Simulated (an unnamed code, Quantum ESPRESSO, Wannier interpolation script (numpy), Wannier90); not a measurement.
# Berry curvature and Hall response of CrTe, part 3 of 3

Wanted: a Wannier model of CrTe with spin–orbit coupling, checked against the run, and its Hall response.

Quantum ESPRESSO and Wannier90; PBE, plane waves, spinors with spin–orbit coupling; Wannier interpolation.

So far. Step 2 (Self-consistent run): The run ends ferromagnetic, in the typed pattern.

## Step 9: Sums over the zone

Level of this step: Wannier interpolation of PBE plane-wave DFT on spinors with spin-orbit coupling, PseudoDojo norm-conserving fully relativistic potentials; rigid bands, intrinsic parts; majority spin along the axis (Wannier interpolation script (numpy)).

The Berry curvature peaks sharply where spin–orbit coupling splits states near the Fermi energy, so the sum is repeated on finer meshes, and a temperature smooths the occupation step.

A script takes Wannier90's subspace and gauge as they are, with no iterations of its own, and reads the exact spin matrices. Pairs of states closer than 0.02 eV are damped in the spin and orbital sums (the key broadening serves the optics alone). Meshes are rounded to multiples of the Wannier mesh, and the results are averaged over the point group, which imposes its zeros and equalities. Vectors are given as (σ_yz, σ_zx, σ_xy). The axis is that of the majority spin, which the programs print as a positive magnetization (up less down electrons); the magnetic moment of electrons points against their spin, so papers that count along it give the other sign.

berry.in reads:

```
seed = w
model = wannier90
reduce_mesh = true
fermi_energy = 13.68900
temperature = 300
threads = 4
electrons = 24
moments = 3.498 0.000 -0.000  3.498 0.000 -0.000  -0.080 -0.000 0.000  -0.080 -0.000 0.000
meshes = 24 24 18  56 56 42  84 84 63
outer_window = -0.24 23.73
frozen_window = -0.24 16.69
broadening = 0.1
plane = -0.0 -0.5 -0.5  0 1 0  0 0 1
plane_points = 61
node_window = 0.2
node_mesh = 10
```

Command:

```bash
python berry.py berry.in
```

Output:

```text
Wannier interpolation of Berry-phase quantities

 bands 62, functions 40, k-points 48 (4 4 3), neighbours 8
 states in the outer window: 49 to 60; frozen: 34 to 37
 subspace: Omega_I = 59.0791 A^2 [...]; least singular value of the projections 2.20e-12; [...]; share on the trial orbitals 0.9497
 total spread 90.7052 A^2
   n      centre (A)                     spread (A^2)
   1   -0.0092    0.0293   -0.1526     6.3116
   2    0.0100    0.0196   -0.0309     6.3412
   3    0.0002    0.0000   -0.0148     1.2620
   4   -0.0002    0.0000   -0.0148     1.2617
   5    0.0002   -0.0003   -0.0013     1.0988
   6   -0.0002   -0.0003   -0.0013     1.0989
[...]
sums are averaged over 8 operations of the point group (4 with time reversal)
 Fermi level of the model for 24 electrons at 300 K: 13.6982 eV (+9 meV from the typed one)
 model ready after 13 s

 anomalous Hall conductivity at the Fermi level (S/cm)
   mesh            T = 0: yz          zx          xy    |  T: yz          zx          xy       seconds   points summed
   24   24   18        263.9         0.0         0.0  |       320.6         0.0         0.0      10.1     10368
   56   56   42        259.7         0.0         0.0  |       358.1         0.0         0.0      21.4     21888
   84   84   63        301.8         0.0         0.0  |       305.3         0.0         0.0      60.9     63888
 mesh 24 24 18: spin Hall z:xy x:yz y:zx     249.3    -102.2     178.2; orbital     691.3     600.9    1027.4; Nernst  -1.571   0.000   0.000
 mesh 56 56 42: spin Hall z:xy x:yz y:zx     279.3     -90.5     176.2; orbital     672.7     636.7    1014.1; Nernst  -0.044   0.000   0.000
 mesh 84 84 63: spin Hall z:xy x:yz y:zx     269.4     -91.5     178.2; orbital     675.1     636.5    1025.0; Nernst  -1.098   0.000   0.000
 largest part removed by the averaging on the shifted mesh 24 24 18 (noise of model and mesh): ahc 80, shc 40, ohc 36

 at the Fermi level, T = 300 K: states below 24.000, density of states 2.309 /eV a cell
 anomalous Nernst conductivity yz zx xy (A/(m K)):    -1.098     0.000     0.000
 plasma energies xx yy zz (eV):    3.724    3.714    4.727
 spin moment of the model (muB):    7.446    0.000    0.000
 orbital moment about the atoms (muB):   0.0306   0.0000   0.0000
 spin Hall conductivity ((hbar/e) S/cm); rows current, columns field
   x         0.0        0.0        0.0
             0.0        0.0      -91.5
             0.0      151.9        0.0
   y         0.0        0.0      -87.5
             0.0        0.0        0.0
           178.2        0.0        0.0
   z         0.0      269.4        0.0
          -340.1        0.0        0.0
             0.0        0.0        0.0
 orbital (atom-centred) Hall conductivity ((hbar/e) S/cm); rows current, columns field
   x         0.0        0.0        0.0
             0.0        0.0      636.5
             0.0     -995.0        0.0
   y         0.0        0.0     -578.3
             0.0        0.0        0.0
          1025.0        0.0        0.0
   z         0.0      675.1        0.0
          -679.8        0.0        0.0
             0.0        0.0        0.0
[...]
curvature map on 61 x 61 points: largest |Omega| x y z (A^2)      360.4     8559.8    37111.7

 touching points of neighbouring bands within 0.2 eV: 25 found (7 s; the search isn't exhaustive)
    k (fractional)              lower band  E-EF (eV)  Chern number
  -0.4912   0.1161  -0.2972       24       0.149 line or unresolved
   0.3413   0.3263  -0.0082       25      -0.021 line or unresolved
   0.0831  -0.4453  -0.2927       24      -0.015 line or unresolved
  -0.3667   0.4638   0.2813       24       0.038 line or unresolved
   0.4129  -0.4085  -0.3894       24      -0.015 line or unresolved
  -0.0283   0.1419   0.1180       24      -0.038 line or unresolved
   0.0707  -0.4781   0.3792       24       0.099 line or unresolved
  -0.4031   0.3980  -0.3358       24      -0.153 line or unresolved
  -0.3030  -0.3053   0.0022       25       0.006       +1
  -0.0166   0.2761  -0.1669       24      -0.185       +1
  -0.1007  -0.3647   0.2356       24      -0.036 line or unresolved
   0.0044  -0.2480  -0.1734       24      -0.135       -1
   0.4923   0.0835   0.3583       24       0.093       -1
   0.0648   0.3638   0.3969       24       0.101 line or unresolved
   0.4984  -0.3782   0.2887       24       0.155 line or unresolved
  -0.4896  -0.4052   0.3234       24       0.125 line or unresolved
   0.0007   0.2499  -0.4096       24       0.057 line or unresolved
   0.0449   0.3662   0.2667       24      -0.199 line or unresolved
  -0.4540   0.0904   0.3446       24       0.121 line or unresolved
   0.0093  -0.2097  -0.1793       24      -0.034       +1
   0.4906  -0.3915  -0.1662       24      -0.113 line or unresolved
   0.0121  -0.4180  -0.4466       24       0.128       -1
  -0.0010   0.2343   0.4000       24       0.081 line or unresolved
  -0.0918  -0.4307  -0.3462       24       0.096 line or unresolved
   0.3416   0.4073   0.0009       24      -0.066       -1

 done after 120 s
```

Run time: 2 min. Hardware: 4 threads of Arm Neoverse V1, shared host; peak memory 0.4 GiB; 7.2 min of CPU time.

The model follows the run's bands within 1.5 eV of the Fermi energy to 46 meV r.m.s. and 265 meV at worst, inside the 50 and 400 meV that were set as limits.

On the meshes from coarse to fine the Hall conductivity along the spin axis at 300 K reads 321, 358 and 305 S/cm. The last step changes it by about 17 %, so the sum is not converged.

On the meshes from coarse to fine the spin Hall component x:yz at 300 K reads -102, -90 and -92 (hbar/e) S/cm. The last step changes it by about 1 %.

T = 300 K, mesh [84, 84, 63]. Table of anomalous Hall conductivity, yz by shift of the Fermi energy, zero at the neutral filling:

```
shift of the Fermi energy (eV)  anomalous Hall conductivity, yz (S/cm)
                          -1.4                                    18.9
                          -1.2                                    82.5
                          -1.0                                     163
                          -0.8                                     468
                          -0.6                                     587
                          -0.4                                      27
                          -0.2                                     221
                           0.0                                     305
                           0.2                                    -0.1
                           0.4                                    -634
                           0.6                                    -979
                           0.8                                    -440
                           1.0                                   -64.7
                           1.2                                     131
                           1.4                                     244
```

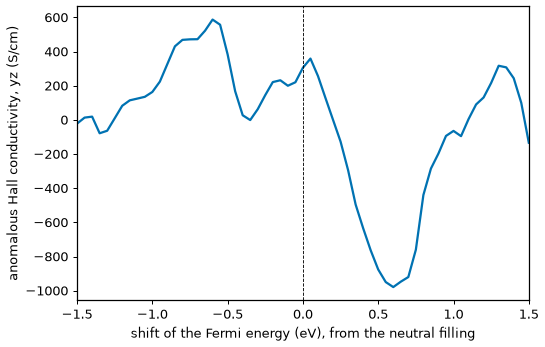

Anomalous Hall conductivity, yz, plotted against shift of the Fermi energy.

T = 300 K, mesh [84, 84, 63]. Spin Hall conductivity, x:yz against shift of the Fermi energy, zero at the neutral filling:

```
shift of the Fermi energy (eV)  spin Hall conductivity, x:yz ((hbar/e) S/cm)
                          -1.4                                           179
                          -1.2                                         -9.40
                          -1.0                                         -65.3
                          -0.8                                          -175
                          -0.6                                          -245
                          -0.4                                          21.6
                          -0.2                                         -60.6
                           0.0                                         -91.5
                           0.2                                          32.6
                           0.4                                           357
                           0.6                                           417
                           0.8                                           132
                           1.0                                            -8
                           1.2                                         -96.1
                           1.4                                          1.80
```

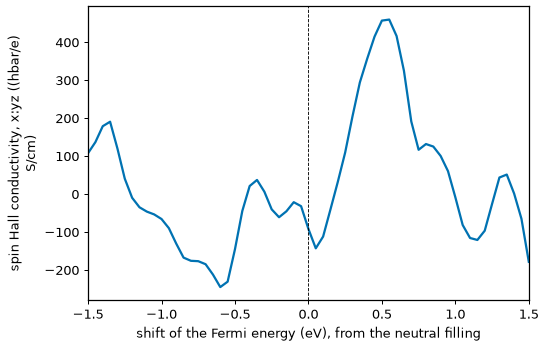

Spin Hall conductivity, x:yz, plotted against shift of the Fermi energy.

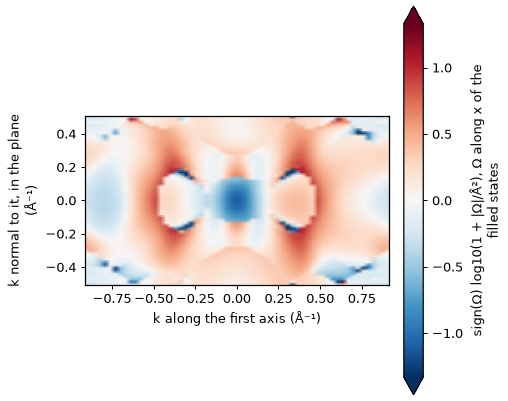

Sign(Ω) log10(1 + |Ω|/Å²), Ω along x of the filled states over k along [0.0, 1.0, 0.0] and k along [0.0, 0.0, 1.0].

Touching points found near the Fermi energy:

```
     k1       k2       k3  lower band of the model  E - EF (eV)  Chern number (0: line or unresolved)
-0.4912   0.1161  -0.2972                       24        0.149                                     0
 0.3413   0.3263  -0.0082                       25       -0.021                                     0
 0.0831  -0.4453  -0.2927                       24       -0.015                                     0
-0.3667   0.4638   0.2813                       24        0.038                                     0
 0.4129  -0.4085  -0.3894                       24       -0.015                                     0
-0.0283   0.1419    0.118                       24       -0.038                                     0
 0.0707  -0.4781   0.3792                       24        0.099                                     0
-0.4031    0.398  -0.3358                       24       -0.153                                     0
 -0.303  -0.3053   0.0022                       25        0.006                                     1
-0.0166   0.2761  -0.1669                       24       -0.185                                     1
-0.1007  -0.3647   0.2356                       24       -0.036                                     0
 0.0044   -0.248  -0.1734                       24       -0.135                                    -1
 0.4923   0.0835   0.3583                       24        0.093                                    -1
 0.0648   0.3638   0.3969                       24        0.101                                     0
 0.4984  -0.3782   0.2887                       24        0.155                                     0
-0.4896  -0.4052   0.3234                       24        0.125                                     0
7.00e-4   0.2499  -0.4096                       24        0.057                                     0
 0.0449   0.3662   0.2667                       24       -0.199                                     0
 -0.454   0.0904   0.3446                       24        0.121                                     0
 0.0093  -0.2097  -0.1793                       24       -0.034                                     1
 0.4906  -0.3915  -0.1662                       24       -0.113                                     0
 0.0121   -0.418  -0.4466                       24        0.128                                    -1
 -0.001   0.2343      0.4                       24        0.081                                     0
-0.0918  -0.4307  -0.3462                       24        0.096                                     0
 0.3416   0.4073  9.00e-4                       24       -0.066                                    -1
```

## Step 10: Spin Hall conductivity by postw90

postw90 gives one component by its own formula, as a check of size and sign.

w.win reads:

```
(the same file with)
berry = true
berry_task = shc
shc_method = qiao
berry_kmesh = 20 20 15
shc_alpha = 1
shc_beta = 2
shc_gamma = 3
kubo_adpt_smr = false
kubo_smr_fixed_en_width = 0.02
fermi_energy_min = 12.6890
fermi_energy_max = 14.6890
fermi_energy_step = 0.1
```

Command:

```bash
OMP_NUM_THREADS=1 mpirun -n 4 postw90.x w > shc.out
```

Output:

```text
[excerpt: banners, tables of k-points and intermediate centres left out]
                                    SYSTEM
                                    ------
                              Lattice Vectors (Ang)
                    a_1     3.981000   0.000000   0.000000
                    a_2    -1.990500   3.447647   0.000000
                    a_3     0.000000   0.000000   6.211000
                   Unit Cell Volume:      85.24649  (Ang^3)
                        Reciprocal-Space Vectors (Ang^-1)
                    b_1     1.578293   0.911228  -0.000000
                    b_2     0.000000   1.822456   0.000000
                    b_3     0.000000  -0.000000   1.011622
 *----------------------------------------------------------------------------*
 |   Site       Fractional Coordinate          Cartesian Coordinate (Ang)     |
 +----------------------------------------------------------------------------+
 | cr   1   0.00000   0.00000   0.00000   |    0.00000   0.00000   0.00000    |
 | cr   2   0.00000   0.00000   0.50000   |    0.00000   0.00000   3.10550    |
 | te   1   0.33333   0.66667   0.25000   |   -0.00000   2.29843   1.55275    |
 | te   2   0.66667   0.33333   0.75000   |    1.99050   1.14922   4.65825    |
 *----------------------------------------------------------------------------*
 *-------------------------------- POSTW90 -----------------------------------*
 |  Number of Wannier Functions               :                40             |
 |  Number of electrons per state             :                 1             |
 |  Scissor shift applied to conduction bands :             0.000             |
 |  Number of valence bands                   :       not defined             |
 |  Fermi energy     :      21 steps from   12.689 to   14.689 eV             |
[... cut ...]
 +----------------------------------------------------------------------------+
 | Completeness relation is fully satisfied [Eq. (B1), PRB 56, 12847 (1997)]  |
 +----------------------------------------------------------------------------+
 |                  b_k Vectors (Ang^-1) and Weights (Ang^2)                  |
 |                  ----------------------------------------                  |
 |            No.         b_k(x)      b_k(y)      b_k(z)        w_b           |
 |            ---        --------------------------------     --------        |
 +----------------------------------------------------------------------------+
 |                           b_k Directions (Ang^-1)                          |
 |                           -----------------------                          |
 |            No.           x           y           z                         |
 |            ---        --------------------------------                     |
 +----------------------------------------------------------------------------+
 Reading restart information from file w.chk :
 written on   at 23:49:13 ... done
 Reading overlaps from w.mmn in get_AA_R
 Reading spin matrices from w.spn in get_SS_R : Created
 Reading spin matrices from w.spn in get_SHC_R : Created
 Reading overlaps from w.mmn in get_SHC_R
 Properties calculated in module  b e r r y
   * Spin Hall Conductivity
     Qiao's SHC (Phys.Rev.B 98.214402)
     Fermi energy scan
 Calculation started
   k-points       wall      diff
 Interpolation grid: 20 20 15
 Using fixed smearing
       fixed smearing width    0.020 eV
 Output data files related to Spin Hall conductivity:
   * w-shc-fermiscan.dat
 All done: postw90 exiting
```

The component asked for, z:xy, has its spin off the axis of the moments.

T = 0 K, mesh [20, 20, 15]. Table of spin Hall conductivity, z:xy by shift of the Fermi energy, zero at the Fermi energy typed for the model:

```
shift of the Fermi energy (eV)  spin Hall conductivity, z:xy ((hbar/e) S/cm)
                        -1.000                                          10.8
                        -0.900                                          15.1
                        -0.800                                          44.7
                        -0.700                                         -22.1
                        -0.600                                          -107
                        -0.500                                         -15.6
                        -0.400                                         -28.5
                        -0.300                                          -108
                        -0.200                                          -208
                        -0.100                                           116
                         0.000                                          44.5
                         0.100                                           398
                         0.200                                          -860
                         0.300                                          -461
                         0.400                                           916
                         0.500                                           -93
                         0.600                                         -52.4
                         0.700                                             2
                         0.800                                          99.6
                         0.900                                          -411
                         1.000                                          -737
```

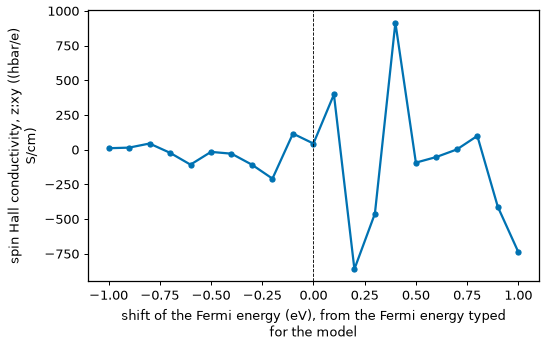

Spin Hall conductivity, z:xy against shift of the Fermi energy.

The scan is centred on the Fermi energy typed for the model. At zero temperature and on this coarse mesh it is a rough check: at zero shift it gives 44.5, and the dense sum at 300 K gave 269 for this component.

## Step 11: Summary of results

```yaml
state: ferromagnetic
anomalous_hall_conductivity_at_300_k_yz_zx_xy: 305, 0, 0 S/cm
anomalous_nernst_conductivity_at_300_k: -1.1, 0, 0 A/(m K), in doubt
spin_hall_conductivity_x_yz_spin_current_field_at_300_k: -92 (hbar/e) S/cm
wannier_functions: 40, miss along the path 46 meV r.m.s. near the Fermi energy
```

In words: At 300 K the intrinsic Hall conductivity along the spin axis is 305 S/cm (in doubt, see below). The spin Hall conductivity x:yz is -92 (hbar/e) S/cm (in doubt, see below). Within ±1.0 eV this spin Hall component is largest in size, about 460, with the Fermi energy shifted by 0.55 eV, and it changes sign in that range; away from zero shift the mesh wasn't checked. In doubt: the Hall value (not converged in the mesh; a trial orbital is missing at some k-point), the Nernst value (not converged in the mesh; a trial orbital is missing at some k-point) and the spin Hall value (a trial orbital is missing at some k-point). A shift of the Fermi energy by ±0.1 eV moves the largest component between 200 and 359 S/cm, so doping, disorder or another functional can change it much. The curvature is concentrated in small spots (up to 360 Å² on the map), which is why the sums need dense meshes. The search found 7 touching points with a Chern number within 0.2 eV of the Fermi energy; their charges sum to -1, so the list is not whole. In the results only the spin Hall component with the spin along the moments is given; where spin–orbit splittings are small, it also hangs on the damping of close pairs (0.02 eV here). Only the intrinsic part is computed; wherever there are carriers, scattering adds side-jump and skew parts of either sign. The typed magnetic state was kept; it was not shown to be the lowest, and a real sample may order otherwise.

[Logs and program files are shortened in this print: banners, set-up blocks, solver, clock and traceback lines can be left out without a mark of their own.]

[Logs are printed without paths, hosts, clocks, repeated set-up lines and the standing remarks that a program may print on its own settings, such as how far it seeks lower states.]

[Hosts, paths, dates, database ids (printed as entryN), source tags and the programs' standing remarks are cut or masked in the printed files.]

[Where a cell is said to come from a database of computed structures, the database is the Materials Project.]

[Lattice constants of own cells that a recipe calls measured were typed without a cited source.]

[This study's Quantum ESPRESSO runs used version 7.5.]
